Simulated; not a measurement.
# Eu3Pt4Ge12: a single-point run

Aim: a sound single-point run of Eu3Pt4Ge12. The structure is shown as the input types it.

Program: an electronic-structure code. Level of theory: DFT PBE, scalar-relativistic, plane waves, PAW; settings changed. These are calculated values, not measurements.

2 further runs of the same task are left out: 2 set aside as unsound or not needed. Runs told in other sessions of the task aren't counted.

## Step 1: The system as given

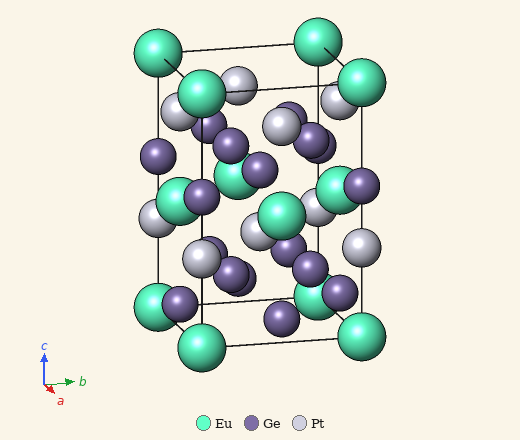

Start, viewed slightly off an axis; europium green, germanium purple, platinum light grey. Atoms on the faces are drawn again on the opposite ones.

Coordinates:

```cif
data_structure
_symmetry_space_group_name_H-M 'P4mm'
_symmetry_Int_Tables_number 99
_cell_length_a 6.3819
_cell_length_b 6.3819
_cell_length_c 10.1131
_cell_angle_alpha 90.000
_cell_angle_beta 90.000
_cell_angle_gamma 90.000
_cell_volume 411.90
loop_
_atom_site_label
_atom_site_type_symbol
_atom_site_symmetry_multiplicity
_atom_site_Wyckoff_symbol
_atom_site_fract_x
_atom_site_fract_y
_atom_site_fract_z
_atom_site_occupancy
Eu1 Eu 2 c 0.00000 0.50000 0.49765 1
Eu2 Eu 1 b 0.50000 0.50000 0.00080 1
Ge1 Ge 2 c 0.50000 0.00000 0.09274 1
Ge2 Ge 1 b 0.50000 0.50000 0.59410 1
Ge3 Ge 1 a 0.00000 0.00000 0.59882 1
Ge4 Ge 4 d 0.75244 0.75244 0.23790 1
Ge5 Ge 4 d 0.74909 0.25091 0.74500 1
Pt1 Pt 2 c 0.50000 0.00000 0.85056 1
Pt2 Pt 1 b 0.50000 0.50000 0.35085 1
Pt3 Pt 1 a 0.00000 0.00000 0.35676 1
```

## Step 2: Input and run

input.yaml

```yaml
crystal:
  lattice:
    - [4.5127111562, 4.5127111562, 0.0]
    - [4.5127111562, -4.5127111562, 0.0]
    - [0.0, 0.0, -10.11310633]
  atoms:
    - { symbol: Eu, position: [0.4991579374, -0.0003770426, 0.4976542924], spin: 7.44 }
    - { symbol: Eu, position: [-0.0006998958, -0.0002679467, 0.0008024471], spin: 7.44 }
    - { symbol: Eu, position: [-0.0007568748, 0.4997157797, 0.4976346399], spin: 7.44 }
    - { symbol: Ge, position: [-0.0008590605, 0.499730594, 0.092735885] }
    - { symbol: Ge, position: [-0.0008304085, -0.0002898235, 0.5940961501] }
    - { symbol: Ge, position: [0.4992605279, -0.0001253246, 0.092707937] }
    - { symbol: Ge, position: [0.4992842225, 0.4996959239, 0.5988170664] }
    - { symbol: Ge, position: [0.2515514568, 0.2521851181, 0.2378970177] }
    - { symbol: Ge, position: [0.2483030115, 0.7506766767, 0.7450007264] }
    - { symbol: Ge, position: [0.7467325011, 0.7473044153, 0.2378568156] }
    - { symbol: Ge, position: [0.7501568602, 0.2488225425, 0.7450163013] }
    - { symbol: Ge, position: [0.2516888295, 0.7473249047, 0.2378487197] }
    - { symbol: Ge, position: [0.2481801073, 0.248653114, 0.7449290315] }
    - { symbol: Ge, position: [0.7467771165, 0.2520909459, 0.2379547277] }
    - { symbol: Ge, position: [0.7503410362, 0.7508185235, 0.7449895903] }
    - { symbol: Pt, position: [-0.0007311906, 0.4997231735, 0.8505578026] }
    - { symbol: Pt, position: [-0.0007783081, -0.000350841, 0.3508525616] }
    - { symbol: Pt, position: [0.4992141893, -0.0002605849, 0.8505417916] }
    - { symbol: Pt, position: [0.4991665828, 0.4997216764, 0.3567645118] }
basis:
  ecutwfc: 420
  xc_grid: 2
kpoints:
  mp_grid: { grid: [3, 3, 2], shift: [0.0, 0.0, 0.5] }
hamiltonian:
  xc: pbe
scf:
  occupations: { method: gaussian, width: 0.05 }
  lower_state_search: "off"
  NELM: 400
  max_iter: 100
output:
  forces: true
  eigenvalues: true
magnetization:
  spin_polarized: true
```

Run with:

```sh
$ dft run input.yaml --threads 8 --pin off --max-ram 14336MiB --backend cpu --events-out ev --progress --plain --runs-dir out
```

Output:

```text
Error: YAML parse error: error: line 36 column 3: unknown field `NELM`, expected one of max_iter, algorithm, n_extra_bands, self_checks, convergence, lower_state_search, omitted_lower_state_checks, lower_solution_reach, mixing, occupations, eigensolver, initial_density, exx
  --> <input>:36:3
   |
34 |   occupations: { method: gaussian, width: 0.05 }
35 |   lower_state_search: "off"
36 |   NELM: 400
   |   ^ unknown field `NELM`, expected one of max_iter, algorithm, n_extra_bands, self_checks, convergence, lower_state_search, omitted_lower_state_checks, lower_solution_reach, mixing, occupations, eigensolver, initial_density, exx
37 |   max_iter: 100
38 | output:
   |
```

Run time: 0.02 s. Hardware: 8 threads of Arm Neoverse V1, shared host; peak memory 0.022 GiB.

## Step 3: Reading the log

The program refused the input before any cycle. Its message: «line 36 column 3: unknown field `NELM`, expected one of max_iter, algorithm, n_extra_bands, self_checks, convergence, ...»

The input holds a keyword that this program doesn't have at that place; such names come from other codes or other sections.

The cure: use the program's own key for it.

## Step 4: Outcome

```
quantity                                      value
  ending                                    refused
   cause  a key that the program doesn't have there
```

What this shows: Nothing from this run should be quoted.
